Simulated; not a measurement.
# Charge states of H_i in Li₂CdCl₄

An H interstitial, placed behind a Cl atom, on its antibonding side (H_i) in Li₂CdCl₄ (Imma), in a supercell of 56 atoms. The energies are PBEsol results of an electronic-structure code. Formation energies are given with chemical potentials of the pure elements. The solid line is the lowest formation energy, dotted lines continue each charge state, and the slope is the charge.

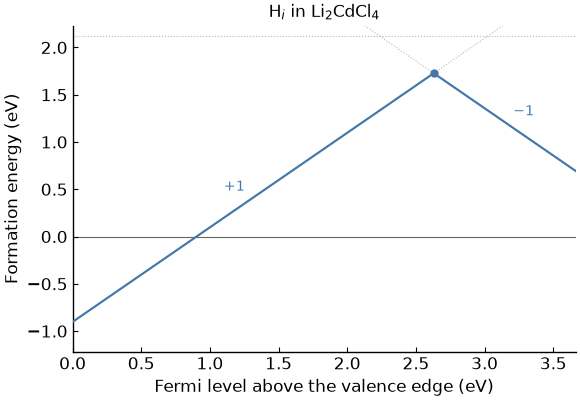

From the valence edge to the conduction edge the lowest charge state goes +1 → −1. The transition level is ε(+1/−1) = 2.63 eV above the valence edge. 0 is never the lowest state: the defect goes from +1 straight to −1, which is called negative-U behaviour. The formation energy is negative below about 0.9 eV; the crystal would take up the defect until the Fermi level leaves that range.

Charge states from +1 to −1 were run. Only this site was run; in some charge states another one may be lower. Charged states carry corrections for the periodic images and the potential's zero, of up to 0.28 eV. The gap of 3.66 eV is that of PBEsol, which is as a rule too small; with a hybrid functional levels can move by an eV or more too. The chemical potential of H is that of the pure element; where a compound with the host's elements holds it more firmly, the true limit is lower, which raises all these energies alike and leaves the levels alone. Whether Li₂CdCl₄ takes this structure at room conditions isn't tested here.

Unless a measurement is named, the values are calculated.

Measured cost of this study's runs, whether or not they are used above, all on 4 threads of Arm Neoverse V2, shared host:

| run | level | formula | atoms | charge | k-mesh | cutoff | runs | wall time |
| --- | --- | --- | --- | --- | --- | --- | --- | --- |
| relaxation of atoms | PBEsol | Li16Cd8HCl32 | 57 | -1 | 1×1×1 | 420 eV | 1 | 5.4 min |
| relaxation of atoms | PBEsol, spin-polarised | Li16Cd8HCl32 | 57 | 0 | 1×1×1 | 420 eV | 1 | 3.9 min |
| relaxation of atoms | PBEsol | Li16Cd8HCl32 | 57 | +1 | 1×1×1 | 420 eV | 1 | 93 s |
| relaxation of atoms | PBEsol | Li2CdCl4 | 56 | 0 | 1×1×1 | 420 eV | 1 | 19 s |
| SCF and bands | PBEsol | Li2CdCl4 | 14 | 0 | 5×5×5 | 420 eV | 2 | 20 s each |
| SCF, from a saved state | PBEsol | Li16Cd8HCl32 | 57 | -1 | 2×2×2 | 420 eV | 1 | 78 s |
| SCF, from a saved state | PBEsol, spin-polarised | Li16Cd8HCl32 | 57 | 0 | 2×2×2 | 420 eV | 2 | 2.7 to 2.9 min each |
| SCF and fields at the nuclei, from a saved state | PBEsol, spin-polarised | Li16Cd8HCl32 | 57 | 0 | 2×2×2 | 420 eV | 1 | 3.1 min |
| SCF, from a saved state | PBEsol | Li16Cd8HCl32 | 57 | +1 | 2×2×2 | 420 eV | 1 | 75 s |
| SCF | PBEsol | Li2CdCl4 | 56 | 0 | 2×2×2 | 420 eV | 1 | 59 s |
| place-levels (post-processing) | PBEsol | Li16Cd8HCl32 | 57 | 0 | – | – | 1 | 0.29 s |

Each time is that of one step. Some steps read the files of earlier runs, which need not all be listed here.
